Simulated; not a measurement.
**ZrC: single points about a listed cell**

A set of self-consistent runs on ZrC under moves of single atoms, further strains and shifts, distortions that keep the symmetry, other functionals, to map its energy surface near the listed cell.

Computed with an electronic-structure code (DFT PBEsol, scalar-relativistic, plane waves, PAW, unless a step's input says otherwise).

1 further run of the same task is left out (set aside as unsound or not needed).

## Step 1: Starting point

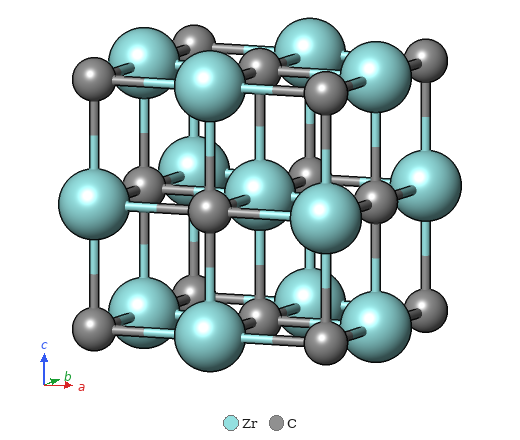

The starting structure, seen slightly off an axis (zirconium light teal, carbon grey). Atoms on the faces are drawn again on the opposite ones. The cell drawn here is the conventional one.

Coordinates:

```cif
data_structure
_symmetry_space_group_name_H-M 'P 1'
_symmetry_Int_Tables_number 1
_cell_length_a 3.3237
_cell_length_b 3.3237
_cell_length_c 3.3237
_cell_angle_alpha 60.000
_cell_angle_beta 60.000
_cell_angle_gamma 60.000
_cell_volume 25.96
loop_
_atom_site_label
_atom_site_type_symbol
_atom_site_fract_x
_atom_site_fract_y
_atom_site_fract_z
_atom_site_occupancy
Zr1 Zr 0.50000 0.50000 0.50000 1
C1 C 0.00000 0.00000 0.00000 1
```

The structure comes from the Crystallography Open Database.

## Step 2: A distortion that keeps the symmetry

The change: strain xx, yy, zz, yz, xz, xy = -0.9, -0.9, -0.9, +0.0, +0.0, +0.0 %.

input.yaml reads:

```yaml
crystal:
  lattice:
    - [0.0, 2.3293166331, 2.3293166331]
    - [2.3293166331, 0.0, 2.3293166331]
    - [2.3293166331, 2.3293166331, 0.0]
  atoms:
    - { symbol: Zr, position: [0.5, 0.5, 0.5] }
    - { symbol: C, position: [0.0, 0.0, 0.0] }
basis:
  ecutwfc: 420
kpoints:
  mp_grid: { grid: [16, 16, 16] }
hamiltonian:
  xc: pbesol
scf:
  occupations: { method: gaussian, width: 0.1 }
output:
  forces: true
  stress: true
  eigenvalues: true
```

The log of the run:

```text
Warning: RAYON_NUM_THREADS=1 ignored (pool sized by the plan → 1); use --threads N
Engine: dft, aarch64-unknown-linux-gnu
Pseudopotentials: kind: paw
Pseudopotential: Zr, paw, valence charge 12, recommended cutoff 420 eV (normal), Zr.paw
Pseudopotential: C, paw, valence charge 4, recommended cutoff 420 eV (normal), C.paw
Functional definition: PBEsol
  exchange = pbesol_x
  correlation = pbesol_c
Crystal: 2 atoms, lattice volume = 25.276 Å³
Basis set: ecut = 420 eV, 531 PW (Γ), exchange–correlation on 48×48×48 points (8 copies of the dense FFT grid, shifted against one another)
Bands: 12, of which v1, the nominal top of the filled ones, is band 8 counted from 1 (7 counted from 0)
Symmetry: 48 space group operations
Space group: Fm-3m (ITA 225), of the structure as read, at distance tolerance 2.9e-5 Å
k-points: 145 of 4096
Non-local potential: Zr, projectors of the file, l = 0: 3, l = 1: 2, l = 2: 2, l = 3: 2
Non-local potential: C, projectors of the file, l = 0: 2, l = 1: 2, l = 2: 1
PAW form: soft (Blöchl's): semilocal exchange-correlation on the pseudo side does not see the compensation charge
PAW frozen core: Zr, regenerated for the run's functional, and the local potential with it (the file was generated under x = pbe(κ = 0.804, μ = 0.2195149727645171), c = pbe(β = 0.06672455060314922))
PAW frozen core: C, regenerated for the run's functional, and the local potential with it (the file was generated under x = pbe(κ = 0.804, μ = 0.2195149727645171), c = pbe(β = 0.06672455060314922))
PAW one-centre angular grid: Zr, 590 points (default); XC on 64 Gauss nodes
PAW one-centre angular grid: C, 110 points (default); XC on 64 Gauss nodes
Initial density: superposition of atomic densities (neutral atoms: chi_scale 0, normalization atom), corrected by the library's trained network
Initial wavefunctions: pseudopotential atomic-orbital guess
Functional: x = pbesol(κ = 0.804, μ = 0.12345679012345678), c = pbesol(β = 0.046)
SCF iter   1: F=—  HF=-4377.179292 eV  |F-HF|=—  |Δ(HF+E_count)|=         —  Δρ=9.14e-3  dr2=2.69e-2  ethr=1.77e-3  ⟨swp⟩=5.0  Hψ=8730  notcnv=0
preconditioner: auto → none  [metal: Δε(μ)=0.097 eV  Ē_g=18.058 eV  σ=0.100 eV  W_gap=0.48  n_scr=8 (ndim 8)  ℏωp=27.6 eV  f_vac=0.000  D(μ)=0.33/eV (n_scr^D=0)  sad-step TF]
SCF iter   2: F=—  HF=-4377.175243 eV  |F-HF|=—  |Δ(HF+E_count)|=   4.05e-3  Δρ=5.73e-3  dr2=1.13e-2  ethr=1.68e-4  ⟨swp⟩=1.0  Hψ=2900  notcnv=0
SCF iter   3: F=—  HF=-4377.172713 eV  |F-HF|=—  |Δ(HF+E_count)|=   2.53e-3  Δρ=6.82e-4  dr2=5.66e-5  ethr=7.05e-5  ⟨swp⟩=2.0  Hψ=2215  notcnv=0
SCF iter   4: F=—  HF=-4377.172691 eV  |F-HF|=—  |Δ(HF+E_count)|=   2.19e-5  Δρ=1.60e-4  dr2=2.51e-6  ethr=3.53e-7  ⟨swp⟩=2.0  Hψ=2831  notcnv=0
iter 5 did not close the SCF: its close was put off for the readings that it lacked (scf_convergence_deferred on its scf_iter line)
SCF iter   5: F=-4377.172691 eV  HF=-4377.172691 eV  |F-HF|=5.78e-8  |Δ(HF+E_count)|=   4.41e-7  Δρ=2.19e-5  dr2=7.74e-8  ethr=1.57e-8  ⟨swp⟩=2.5  Hψ=2861  notcnv=0
SCF iter   6: F=-4377.172691 eV  HF=-4377.172691 eV  |F-HF|=2.46e-11  |Δ(HF+E_count)|=   3.24e-8  Δρ=1.23e-6  dr2=1.62e-10  ethr=4.84e-10  ⟨swp⟩=2.3  Hψ=6389  notcnv=0
SCF 1 converged in 6 iterations: F = -4377.172691 eV  dr2 = 1.62e-10
SCF converged after 6 iterations
Free energy (F): -4377.172691 eV
Harris-Foulkes:  -4377.172691 eV  (|F-HF|=2.46e-11)
Internal energy: -4377.170984 eV  (E = F + TS)
E sigma→0 (E₀):  -4377.171838 eV
Entropy (-TS):   -0.001707 eV (-0.854 meV/atom)
Fermi energy:    15.180794 eV
--- Per-component energies (eV) ---
  E_band       = -42.225558
  E_kinetic    = 423.690339
  E_local      = -581.757566  (includes V_loc(G=0)·N_el)
  E_nonlocal   = 106.242716
  E_hartree    = 174.480623
  E_xc         = -210.295112
  E_vxc        = -252.488023  (∫ρ·V_xc dr)
  E_paw        = -2994.309745  (= ΣΔE_a)
  E_vpaw       = -86.874074  (= ΣTr[D̂ρ^β])
  E_aug_tail   = 0.000034  (compensation charges beyond the density's cutoff)
  E_ewald      = -1295.409094
  E_core_change = 0.186821  (= ΣΔE_core)
  E_smearing   = -0.001707  (= −TS)
  E_closure    = 0.000000  (closes the sum)
  Σ components = -4377.172691   (vs F -4377.172691, Δ=0.00e0)
--- Forces (eV/Å), atoms counted from 1 ---
  atom   1  Zr     0.00000000    -0.00000000     0.00000000
  atom   2  C     -0.00000000     0.00000000     0.00000000
  max |Σ_I F_I| component: 3.97e-29 eV/Å
--- Stress (GPa, compression-positive) ---
        1.565317      -0.000000       0.000000
       -0.000000       1.565317       0.000000
       -0.000000      -0.000000       1.565317
  P = ⅓ Tr σ = 1.5653 GPa (15.653 kbar)
--- Band table (eV; the first three rows and the last of 145) ---
  k-point 0: bands = ["-32.6736", "-10.3958", "-10.3958", "-10.3958", "3.8174", "16.1536", "16.1536", "16.1536", "16.2628", "16.2628", "16.2628", "18.0792"]
  k-point 1: bands = ["-32.6692", "-10.4355", "-10.3992", "-10.3992", "3.9120", "15.3729", "15.5847", "15.5847", "16.4916", "16.4916", "16.8383", "18.6111"]
  k-point 2: bands = ["-32.6567", "-10.5469", "-10.4087", "-10.4087", "4.1858", "14.4051", "14.7834", "14.7834", "16.7884", "16.7884", "17.2765", "19.6813"]
  k-point 144: bands = ["-32.5180", "-10.9692", "-10.9692", "-10.7397", "5.7301", "12.4846", "12.8278", "12.8278", "18.5501", "18.5501", "21.0773", "22.4827"]
```

Wall time 3.5 s (1 thread of an Arm CPU, shared host); peak memory 0.32 GiB.

## Step 3: A change within the space group

What differs from the listed cell: strain xx, yy, zz, yz, xz, xy = +3.2, +3.2, +3.2, +0.0, +0.0, +0.0 %.

input.yaml: that of step 2 with these lines changed.

```diff
@@ -2,5 +2,5 @@
   lattice:
-    - [0.0, 2.3293166331, 2.3293166331]
-    - [2.3293166331, 0.0, 2.3293166331]
-    - [2.3293166331, 2.3293166331, 0.0]
+    - [0.0, 2.4248526696, 2.4248526696]
+    - [2.4248526696, 0.0, 2.4248526696]
+    - [2.4248526696, 2.4248526696, 0.0]
   atoms:
```

The log of the run:

```text
Warning: RAYON_NUM_THREADS=1 ignored (pool sized by the plan → 1); use --threads N
Engine: dft, aarch64-unknown-linux-gnu
Pseudopotentials: kind: paw
Pseudopotential: Zr, paw, valence charge 12, recommended cutoff 420 eV (normal), Zr.paw
Pseudopotential: C, paw, valence charge 4, recommended cutoff 420 eV (normal), C.paw
Functional definition: PBEsol
  exchange = pbesol_x
  correlation = pbesol_c
Crystal: 2 atoms, lattice volume = 28.516 Å³
Basis set: ecut = 420 eV, 537 PW (Γ), exchange–correlation on 48×48×48 points (8 copies of the dense FFT grid, shifted against one another)
Bands: 12, of which v1, the nominal top of the filled ones, is band 8 counted from 1 (7 counted from 0)
Symmetry: 48 space group operations
Space group: Fm-3m (ITA 225), of the structure as read, at distance tolerance 3.1e-5 Å
k-points: 145 of 4096
Non-local potential: Zr, projectors of the file, l = 0: 3, l = 1: 2, l = 2: 2, l = 3: 2
Non-local potential: C, projectors of the file, l = 0: 2, l = 1: 2, l = 2: 1
PAW form: soft (Blöchl's): semilocal exchange-correlation on the pseudo side does not see the compensation charge
PAW frozen core: Zr, regenerated for the run's functional, and the local potential with it (the file was generated under x = pbe(κ = 0.804, μ = 0.2195149727645171), c = pbe(β = 0.06672455060314922))
PAW frozen core: C, regenerated for the run's functional, and the local potential with it (the file was generated under x = pbe(κ = 0.804, μ = 0.2195149727645171), c = pbe(β = 0.06672455060314922))
PAW one-centre angular grid: Zr, 590 points (default); XC on 64 Gauss nodes
PAW one-centre angular grid: C, 110 points (default); XC on 64 Gauss nodes
Initial density: superposition of atomic densities (neutral atoms: chi_scale 0, normalization atom), corrected by the library's trained network
Initial wavefunctions: pseudopotential atomic-orbital guess
Functional: x = pbesol(κ = 0.804, μ = 0.12345679012345678), c = pbesol(β = 0.046)
SCF iter   1: F=—  HF=-4376.954592 eV  |F-HF|=—  |Δ(HF+E_count)|=         —  Δρ=8.34e-3  dr2=2.62e-2  ethr=1.77e-3  ⟨swp⟩=5.0  Hψ=8685  notcnv=0
preconditioner: auto → none  [metal: Δε(μ)=0.029 eV  Ē_g=7.946 eV  σ=0.100 eV  W_gap=0.16  n_scr=8 (ndim 8)  ℏωp=19.7 eV  f_vac=0.000  D(μ)=0.45/eV (n_scr^D=0)  sad-step TF]
SCF iter   2: F=—  HF=-4376.950241 eV  |F-HF|=—  |Δ(HF+E_count)|=   4.35e-3  Δρ=5.07e-3  dr2=1.03e-2  ethr=1.64e-4  ⟨swp⟩=1.0  Hψ=2900  notcnv=0
SCF iter   3: F=—  HF=-4376.948074 eV  |F-HF|=—  |Δ(HF+E_count)|=   2.17e-3  Δρ=5.08e-4  dr2=3.24e-5  ethr=6.41e-5  ⟨swp⟩=2.0  Hψ=2232  notcnv=0
SCF iter   4: F=—  HF=-4376.948065 eV  |F-HF|=—  |Δ(HF+E_count)|=   8.67e-6  Δρ=1.12e-4  dr2=1.92e-6  ethr=2.03e-7  ⟨swp⟩=2.2  Hψ=2725  notcnv=0
iter 5 did not close the SCF: its close was put off for the readings that it lacked (scf_convergence_deferred on its scf_iter line)
SCF iter   5: F=-4376.948065 eV  HF=-4376.948066 eV  |F-HF|=8.91e-9  |Δ(HF+E_count)|=   3.99e-7  Δρ=1.11e-5  dr2=1.90e-8  ethr=1.20e-8  ⟨swp⟩=2.6  Hψ=2679  notcnv=0
SCF iter   6: F=-4376.948066 eV  HF=-4376.948066 eV  |F-HF|=2.73e-12  |Δ(HF+E_count)|=   4.67e-9  Δρ=1.34e-6  dr2=2.22e-10  ethr=1.19e-10  ⟨swp⟩=1.5  Hψ=5611  notcnv=0
SCF 1 converged in 6 iterations: F = -4376.948066 eV  dr2 = 2.22e-10
SCF converged after 6 iterations
Free energy (F): -4376.948066 eV
Harris-Foulkes:  -4376.948066 eV  (|F-HF|=2.73e-12)
Internal energy: -4376.945817 eV  (E = F + TS)
E sigma→0 (E₀):  -4376.946941 eV
Entropy (-TS):   -0.002249 eV (-1.124 meV/atom)
Fermi energy:    13.215063 eV
--- Per-component energies (eV) ---
  E_band       = -75.570028
  E_kinetic    = 415.609259
  E_local      = -643.605218  (includes V_loc(G=0)·N_el)
  E_nonlocal   = 105.648779
  E_hartree    = 191.002402
  E_xc         = -207.612600
  E_vxc        = -248.947491  (∫ρ·V_xc dr)
  E_paw        = -2993.803621  (= ΣΔE_a)
  E_vpaw       = -86.279914  (= ΣTr[D̂ρ^β])
  E_aug_tail   = 0.000026  (compensation charges beyond the density's cutoff)
  E_ewald      = -1244.371664
  E_core_change = 0.186821  (= ΣΔE_core)
  E_smearing   = -0.002249  (= −TS)
  E_closure    = 0.000000  (closes the sum)
  Σ components = -4376.948066   (vs F -4376.948066, Δ=0.00e0)
--- Forces (eV/Å), atoms counted from 1 ---
  atom   1  Zr     0.00000000    -0.00000000    -0.00000000
  atom   2  C     -0.00000000     0.00000000     0.00000000
  max |Σ_I F_I| component: 3.35e-29 eV/Å
--- Stress (GPa, compression-positive) ---
      -21.341364       0.000000      -0.000000
        0.000000     -21.341364      -0.000000
        0.000000      -0.000000     -21.341364
  P = ⅓ Tr σ = -21.3414 GPa (-213.414 kbar)
--- Band table (eV; the first three rows and the last of 145) ---
  k-point 0: bands = ["-35.1211", "-12.9072", "-12.9072", "-12.9072", "2.2802", "14.1519", "14.1519", "14.1519", "14.2418", "14.2418", "14.2418", "15.7616"]
  k-point 1: bands = ["-35.1186", "-12.9320", "-12.9096", "-12.9096", "2.3575", "13.4312", "13.6339", "13.6339", "14.4430", "14.4430", "14.7534", "16.2419"]
  k-point 2: bands = ["-35.1114", "-13.0017", "-12.9161", "-12.9161", "2.5824", "12.5269", "12.9149", "12.9149", "14.6965", "14.6965", "15.1266", "17.1889"]
  k-point 144: bands = ["-35.0325", "-13.2771", "-13.2771", "-13.1276", "4.0678", "10.7876", "10.9270", "10.9270", "16.2336", "16.2336", "18.2517", "19.3936"]
```

It took 3.3 s on 1 thread of an Arm CPU, shared host; peak memory 0.33 GiB.

## Step 4: Another functional, on a distorted cell: PBE

What differs from the listed cell: strain xx, yy, zz, yz, xz, xy = -2.4, -2.4, -2.4, +0.0, +0.0, +0.0 %.

input.yaml: that of step 3 with these lines changed.

```diff
@@ -2,5 +2,5 @@
   lattice:
-    - [0.0, 2.4248526696, 2.4248526696]
-    - [2.4248526696, 0.0, 2.4248526696]
-    - [2.4248526696, 2.4248526696, 0.0]
+    - [0.0, 2.2930528928, 2.2930528928]
+    - [2.2930528928, 0.0, 2.2930528928]
+    - [2.2930528928, 2.2930528928, 0.0]
   atoms:
@@ -13,3 +13,3 @@
 hamiltonian:
-  xc: pbesol
+  xc: pbe
 scf:
```

The log of the run:

```text
Warning: RAYON_NUM_THREADS=1 ignored (pool sized by the plan → 1); use --threads N
Engine: dft, aarch64-unknown-linux-gnu
Pseudopotentials: kind: paw
Pseudopotential: Zr, paw, valence charge 12, recommended cutoff 420 eV (normal), Zr.paw
Pseudopotential: C, paw, valence charge 4, recommended cutoff 420 eV (normal), C.paw
Functional definition: PBE
  parameter kappa = 0.804
  parameter beta = 0.06672455060314922
  exchange = pbe_x(kappa = kappa, mu = beta*pi^2/3)
  correlation = pbe_c(beta = beta)
Crystal: 2 atoms, lattice volume = 24.114 Å³
Basis set: ecut = 420 eV, 459 PW (Γ), exchange–correlation on 48×48×48 points (8 copies of the dense FFT grid, shifted against one another)
Bands: 12, of which v1, the nominal top of the filled ones, is band 8 counted from 1 (7 counted from 0)
Symmetry: 48 space group operations
Space group: Fm-3m (ITA 225), of the structure as read, at distance tolerance 2.9e-5 Å
k-points: 145 of 4096
Non-local potential: Zr, projectors of the file, l = 0: 3, l = 1: 2, l = 2: 2, l = 3: 2
Non-local potential: C, projectors of the file, l = 0: 2, l = 1: 2, l = 2: 1
PAW form: soft (Blöchl's): semilocal exchange-correlation on the pseudo side does not see the compensation charge
PAW one-centre angular grid: Zr, 590 points (default); XC on 64 Gauss nodes
PAW one-centre angular grid: C, 110 points (default); XC on 64 Gauss nodes
Initial density: superposition of atomic densities (neutral atoms: chi_scale 0, normalization atom), corrected by the library's trained network
Initial wavefunctions: pseudopotential atomic-orbital guess
Functional: x = pbe(κ = 0.804, μ = 0.2195149727645171), c = pbe(β = 0.06672455060314922)
SCF iter   1: F=—  HF=-4436.376864 eV  |F-HF|=—  |Δ(HF+E_count)|=         —  Δρ=1.05e-3  dr2=2.07e-4  ethr=1.77e-3  ⟨swp⟩=5.0  Hψ=8753  notcnv=0
preconditioner: auto → none  [metal: Δε(μ)=0.100 eV  Ē_g=18.332 eV  σ=0.100 eV  W_gap=0.48  n_scr=8 (ndim 8)  ℏωp=28.3 eV  f_vac=0.000  D(μ)=0.29/eV (n_scr^D=0)  sad-step TF]
SCF iter   2: F=—  HF=-4436.376684 eV  |F-HF|=—  |Δ(HF+E_count)|=   1.80e-4  Δρ=6.77e-4  dr2=1.16e-4  ethr=1.30e-6  ⟨swp⟩=2.1  Hψ=3957  notcnv=0
SCF iter   3: F=—  HF=-4436.376689 eV  |F-HF|=—  |Δ(HF+E_count)|=   5.13e-6  Δρ=2.94e-4  dr2=1.16e-5  ethr=7.25e-7  ⟨swp⟩=2.4  Hψ=2754  notcnv=0
SCF iter   4: F=—  HF=-4436.376683 eV  |F-HF|=—  |Δ(HF+E_count)|=   5.71e-6  Δρ=1.29e-4  dr2=2.02e-6  ethr=7.22e-8  ⟨swp⟩=2.0  Hψ=2844  notcnv=0
SCF iter   5: F=—  HF=-4436.376683 eV  |F-HF|=—  |Δ(HF+E_count)|=   1.33e-7  Δρ=7.50e-5  dr2=8.49e-7  ethr=1.26e-8  ⟨swp⟩=2.0  Hψ=2895  notcnv=0
SCF iter   6: F=—  HF=-4436.376683 eV  |F-HF|=—  |Δ(HF+E_count)|=   3.03e-7  Δρ=3.09e-5  dr2=1.39e-7  ethr=5.31e-9  ⟨swp⟩=2.0  Hψ=2870  notcnv=0
SCF iter   7: F=-4436.376683 eV  HF=-4436.376683 eV  |F-HF|=6.64e-9  |Δ(HF+E_count)|=   5.45e-8  Δρ=8.18e-6  dr2=9.21e-9  ethr=6.25e-10  ⟨swp⟩=4.0  Hψ=5161  notcnv=0
SCF 1 converged in 7 iterations: F = -4436.376683 eV  dr2 = 9.21e-9
SCF converged after 7 iterations
Free energy (F): -4436.376683 eV
Harris-Foulkes:  -4436.376683 eV  (|F-HF|=6.64e-9)
Internal energy: -4436.375208 eV  (E = F + TS)
E sigma→0 (E₀):  -4436.375945 eV
Entropy (-TS):   -0.001475 eV (-0.738 meV/atom)
Fermi energy:    16.138812 eV
--- Per-component energies (eV) ---
  E_band       = -27.169477
  E_kinetic    = 428.010699
  E_local      = -556.590192  (includes V_loc(G=0)·N_el)
  E_nonlocal   = 104.879099
  E_hartree    = 168.705186
  E_xc         = -213.123224
  E_vxc        = -255.038556  (∫ρ·V_xc dr)
  E_paw        = -3052.361320  (= ΣΔE_a)
  E_vpaw       = -85.838885  (= ΣTr[D̂ρ^β])
  E_aug_tail   = 0.000029  (compensation charges beyond the density's cutoff)
  E_ewald      = -1315.895486
  E_smearing   = -0.001475  (= −TS)
  E_closure    = 0.000000  (closes the sum)
  Σ components = -4436.376683   (vs F -4436.376683, Δ=0.00e0)
--- Forces (eV/Å), atoms counted from 1 ---
  atom   1  Zr     0.00000000    -0.00000000    -0.00000000
  atom   2  C     -0.00000000     0.00000000     0.00000000
  max |Σ_I F_I| component: 2.48e-29 eV/Å
--- Stress (GPa, compression-positive) ---
       20.611060      -0.000000      -0.000000
       -0.000000      20.611060      -0.000000
       -0.000000      -0.000000      20.611060
  P = ⅓ Tr σ = 20.6111 GPa (206.111 kbar)
--- Band table (eV; the first three rows and the last of 145) ---
  k-point 0: bands = ["-31.6694", "-9.3254", "-9.3254", "-9.3254", "4.5874", "17.0997", "17.0997", "17.0997", "17.2620", "17.2620", "17.2620", "19.1752"]
  k-point 1: bands = ["-31.6640", "-9.3721", "-9.3292", "-9.3292", "4.6890", "16.3154", "16.5205", "16.5205", "17.4937", "17.4937", "17.8408", "19.7237"]
  k-point 2: bands = ["-31.6488", "-9.5029", "-9.3400", "-9.3400", "4.9818", "15.3246", "15.6867", "15.6867", "17.8091", "17.8091", "18.3049", "20.8393"]
  k-point 144: bands = ["-31.4797", "-9.9903", "-9.9903", "-9.7259", "6.5005", "13.3289", "13.7839", "13.7839", "19.6459", "19.6459", "22.3716", "23.8835"]
```

Wall time 3.3 s (1 thread of an Arm CPU, shared host); peak memory 0.32 GiB.

(Part 1 of 2 ends here.)
